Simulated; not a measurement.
# CHGeSi (quartet): inputs that go wrong

2 inputs are run for CHGeSi (quartet) as typed; the log has to tell whether the result can be used and what must change.

Method: the settings change from run to run; program: unnamed code, Gaussian basis.

22 further runs of the same task are left out: 7 that didn't finish, 15 set aside as unsound or not needed. Runs told in other sessions of the task aren't counted.

## (1) What is computed

The geometry is a PBE0/def2-TZVP stationary point (not a proven minimum). No spin-orbit coupling is included. The filled d shell of Ge may be among the frozen orbitals whatever the setting's name suggests.

4 atoms, charge 0, spin multiplicity 4.

Atoms are counted from 1 here; the program's logs count them from 0.

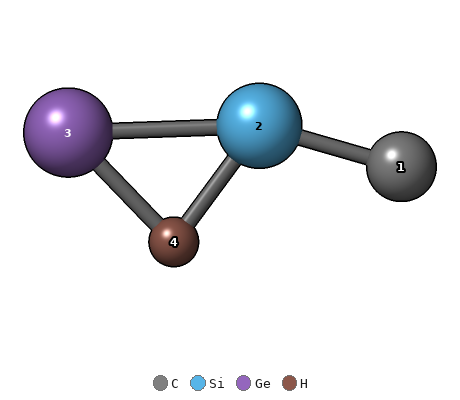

The geometry (carbon grey, silicon blue, germanium purple, hydrogen brown); atoms are numbered from 1 in the order of the file.

## (2) Attempt 1

Input file in.yaml:

```yaml
crystal:
  periodic: [false, false, false]
  atoms:
    - {symbol: C, position_ang: [0.000000, 0.201284, 2.951795]}
    - {symbol: Si, position_ang: [0.000000, -0.185302, 1.258644]}
    - {symbol: Ge, position_ang: [0.000000, 0.021187, -0.979275]}
    - {symbol: H, position_ang: [0.000000, 1.237918, 0.329124]}
basis:
  gaussian: {orbitals: cc-pVDZ}
magnetization: {spin_polarized: false, initial_magnetization: 3}
correlation: {method: caspt2, electrons: outside_noble_gas}
accuracy: high
```

The run is started by

```sh
> dft run in.yaml --threads 1 --pin off --events-out ev --progress --plain --max-ram 2393MiB
```

The program printed:

```text
Error: YAML parse error: error: line 11 column 23: unknown variant `caspt2`, expected one of mp2, rpa, ccsd, ccsd_t, bccd, bccd_t, ccsdt, ccsdt_q, ccsdt_q_b, ccsdtq, fci, sc_nevpt2, fic_nevpt4_sd, fic_mrcisd_q, fic_mrcisd_q_relaxed
  --> <input>:11:23
   |
 9 |   gaussian: {orbitals: cc-pVDZ}
10 | magnetization: {spin_polarized: false, initial_magnetization: 3}
11 | correlation: {method: caspt2, electrons: outside_noble_gas}
   |                       ^ unknown variant `caspt2`, expected one of mp2, rpa, ccsd, ccsd_t, bccd, bccd_t, ccsdt, ccsdt_q, ccsdt_q_b, ccsdtq, fci, sc_nevpt2, fic_nevpt4_sd, fic_mrcisd_q, fic_mrcisd_q_relaxed
12 | accuracy: high
   |
```

It took 0.03 s on 1 thread of Arm Neoverse V1, shared host.

**Diagnosis.** The run was refused. The method's name isn't one that the program knows. Cure: name one from the list in the message.

## (3) Attempt 2

Input file in.yaml:

```yaml
crystal:
  periodic: [false, false, false]
  atoms:
    - {symbol: C, position_ang: [0.000000, 0.201284, 2.951795]}
    - {symbol: Si, position_ang: [0.000000, -0.185302, 1.258644]}
    - {symbol: Ge, position_ang: [0.000000, 0.021187, -0.979275]}
    - {symbol: H, position_ang: [0.000000, 1.237918, 0.329124]}
basis:
  gaussian: {orbitals: cc-pVDZ}
magnetization: {spin_polarized: false, initial_magnetization: 3}
correlation: {active_space: {ras: {orbitals: [5, 3, 36], electrons: 14, max_holes: 2, max_particles: 2}, fixed_orbitals: true}}
scf: {lower_state_search: full}
```

Launched as before.

The program printed:

```text
Functional definition: HF
  name "HF"
  cite "Fock, Z. Phys. 61, 126 (1930) doi:10.1007/BF01340294"
  parent pbe
  exchange = exact_x
  correlation = 0
690 factors; integrals over basis functions are off by at most 1.3e-3 eV
mean field evaluation 1: about -65371.4896 eV, gradient 1.6e1 eV
mean field evaluation 2: about -65371.4961 eV, gradient 1.6e1 eV
mean field evaluation 4: about -65373.7395 eV, gradient 4.0e0 eV
mean field evaluation 8: about -65374.6120 eV, gradient 3.4e-1 eV
mean field evaluation 16: about -65375.0223 eV, gradient 1.8e-1 eV
mean field evaluation 32: about -65373.7482 eV, gradient 3.4e0 eV
mean field evaluation 64: about -65374.1842 eV, gradient 8.7e0 eV
mean field evaluation 96: about -65374.6101 eV, gradient 3.2e-1 eV
mean field evaluation 128: about -65374.5598 eV, gradient 9.3e-1 eV
mean field evaluation 160: about -65374.6016 eV, gradient 6.8e-2 eV
mean field evaluation 192: about -65374.6029 eV, gradient 2.7e-2 eV
mean field evaluation 224: about -65312.5613 eV, gradient 1.4e2 eV
mean field evaluation 256: about -65374.6443 eV, gradient 1.2e-2 eV
mean field evaluation 288: about -65374.6443 eV, gradient 1.1e-2 eV
mean field evaluation 320: about -65372.7139 eV, gradient 2.4e0 eV
mean field -65375.02290413 eV, -2402.4877789448 hartree, gradient 4.8e-6 eV, S^2 3.750000; 12 other end points of the search recorded, 0 dependent functions left out
reference -65375.02290413 eV, -2402.4877789448 hartree; 28, 25 occupied and 36, 39 virtual orbitals, 690 factors
Error: 14 electrons in 44 orbitals form no window around the highest filled level of the reference
```

It took 18 s on 1 thread of Arm Neoverse V1, shared host.

Diagnosis: The run stopped with an error. The electron count of the restricted space is wrong. To mend it, count the correlated electrons again.

## (4) How the runs ended

```csv
attempt,level,ended,cause,time
1,'caspt2'/cc-pVDZ,refused,the method's name isn't one that the program knows,0.03 s
2,CISD/cc-pVDZ,stopped by an error,the electron count of the restricted space is wrong,18 s
```

1 refused, 1 stopped by an error.
